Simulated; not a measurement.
**Run report: CH4ClInO2, single-point calculation**

The run: single-point calculation of CH4ClInO2. Method and program: RKS PBE0/def2-SVPD.

Some settings of this run were made unusual or wrong on purpose. The geometry comes from this level: PBE0-D4/def2-TZVP. Figures and captions count atoms from 1; the log counts them from 0 in places.

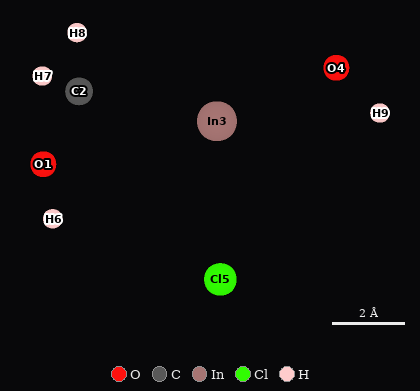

**Figure 1.** The structure as given in the input (ball-and-stick view, seen at a tilt; atoms are numbered from 1 in the order of the input). Sticks are drawn by distance; a stretched bond gets none, so the picture shows separate pieces.

### Input
```yaml
crystal:
  periodic: [false, false, false]
  atoms:
    - {symbol: O, position_ang: [2.677802, -0.999149, -2.698722]}
    - {symbol: C, position_ang: [1.687364, -1.926015, -0.434144]}
    - {symbol: In, position_ang: [-1.358744, 0.520065, 0.797371]}
    - {symbol: O, position_ang: [-4.632202, 0.588757, 2.556334]}
    - {symbol: Cl, position_ang: [-0.197548, 4.621457, -0.621815]}
    - {symbol: H, position_ang: [3.095058, 0.763184, -2.509982]}
    - {symbol: H, position_ang: [3.081947, -2.016535, 1.093923]}
    - {symbol: H, position_ang: [0.965988, -3.822669, -0.777929]}
    - {symbol: H, position_ang: [-5.319647, 2.270904, 2.594946]}
basis:
  gaussian: {orbitals: def2-SVPD}
hamiltonian: {xc: {name: PBE0}}
accuracy: high
output: {forces: true}
```

Run as:
```bash
dft run in.yaml --threads 4 --pin off --events-out ev --progress --plain --max-ram 10444MiB
```

### Output
```
Functional definition: PBE0
  name "PBE0"
  cite "Adamo & Barone, J. Chem. Phys. 110, 6158 (1999) doi:10.1063/1.478522"
  cite "Perdew, Burke & Ernzerhof, Phys. Rev. Lett. 77, 3865 (1996) doi:10.1103/PhysRevLett.77.3865"
  parent pbe
  parameter a = 0.25
  parameter kappa = 0.804
  parameter beta = 0.06672455060314922
  exchange = (1 - a)*pbe_x(kappa = kappa, mu = beta*pi^2/3) + a*exact_x
  correlation = pbe_c(beta = beta)
3346 factors; integrals over basis functions are off by at most 3.3e-9 eV
mean field evaluation 1: about -22805.3836 eV, gradient 1.1e2 eV
mean field evaluation 2: about -21926.4214 eV, gradient 3.2e2 eV
mean field evaluation 4: about -22299.7322 eV, gradient 2.3e2 eV
mean field evaluation 8: about -22847.5848 eV, gradient 8.4e0 eV
mean field evaluation 16: about -22848.1200 eV, gradient 5.4e-1 eV
mean field evaluation 32: about -22848.1429 eV, gradient 1.2e-2 eV
mean field evaluation 64: about -22848.1343 eV, gradient 9.4e-1 eV
mean field evaluation 96: about -22848.0713 eV, gradient 5.2e-1 eV
mean field evaluation 128: about -22844.9525 eV, gradient 2.7e1 eV
mean field evaluation 160: about -22847.7982 eV, gradient 8.9e0 eV
mean field evaluation 192: about -22847.9758 eV, gradient 2.3e0 eV
mean field evaluation 224: about -22848.1196 eV, gradient 2.7e0 eV
mean field -22848.14315212 eV, -839.6537738126 hartree, gradient 6.0e-8 eV, S^2 0.000000; 9 other end points of the search recorded, 0 dependent functions left out
the calculation of the forces begins
reference -22848.14315675 eV, -839.6537739831 hartree; 32, 32 occupied and 125, 125 virtual orbitals, 3346 factors
Total energy: -22848.14315675 eV, -839.6537739831 hartree
Atom 0 at     2.677802    -0.999149    -2.698722 Å, force     0.342067     3.616610     1.881522 eV/Å
Atom 1 at     1.687364    -1.926015    -0.434144 Å, force     1.321331    -2.015932     0.351661 eV/Å
Atom 2 at    -1.358744     0.520065     0.797371 Å, force    -0.323547     0.292012     0.075837 eV/Å
Atom 3 at    -4.632202     0.588757     2.556334 Å, force    -1.178935     4.145783    -0.178349 eV/Å
Atom 4 at    -0.197548     4.621457    -0.621815 Å, force    -0.082119    -0.358536     0.118672 eV/Å
Atom 5 at     3.095058     0.763184    -2.509982 Å, force    -1.051148    -4.361851    -0.339418 eV/Å
Atom 6 at     3.081947    -2.016535     1.093923 Å, force    -2.029534     0.005225    -2.333355 eV/Å
Atom 7 at     0.965988    -3.822669    -0.777929 Å, force     1.266933     2.855769     0.537761 eV/Å
Atom 8 at    -5.319647     2.270904     2.594946 Å, force     1.734952    -4.179079    -0.114331 eV/Å
Dipole moment:    -0.075962    -1.022724     0.679662 e Å
```

### What the run reported

```tsv
quantity	value
outcome	converged
total energy	−22848.1432 eV
SCF solution under orbital rotations	stable
largest force (length of the vector)	4.526 eV/Å
dipole moment	5.91 D
hardware	4 threads of Arm Neoverse V2, 23 GiB of memory available, shared host
wall time	82 s (CPU time 5.3 min)
peak memory	0.8 GiB
```

### What went wrong

The input was spoiled on purpose: the coordinates are scaled as if typed in the wrong unit. The program still converged, but the numbers can't be taken as results for the intended system.
